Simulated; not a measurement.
# Electron bands of WSe₂

Three layers of WSe₂, a = 3.234 Å in the plane. The bands below were calculated with the PBEsol functional and spin–orbit coupling (a plane-wave cutoff of 420 eV and 12 × 12 × 1 k-points). Dots are the computed points. Zero is the top of the valence band.

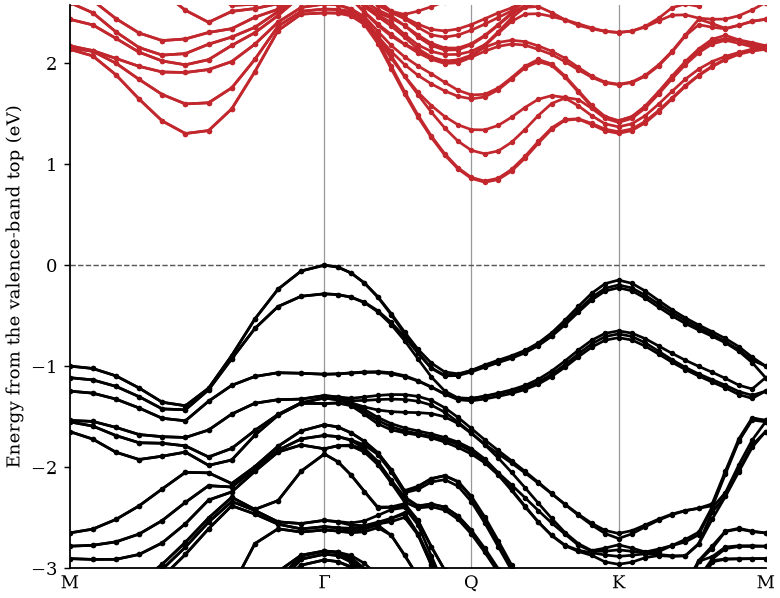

Along this path the valence-band top lies at Γ and the conduction-band bottom between Q and K (about 9 % of the way from Q). That makes an indirect gap of 0.82 eV. Vertical transitions start at 1.45 eV, at K. PBEsol as a rule gives too small a gap, so the measured one is probably larger.

Measured cost: 8.7 min on 4 threads of Intel Xeon at 2.50GHz (Skylake/Cascade Lake), shared host (SCF and bands, PBEsol+D3(BJ), spin-orbit, WSe2, 9 atoms, k-mesh 12×12×1, cutoff 420 eV).
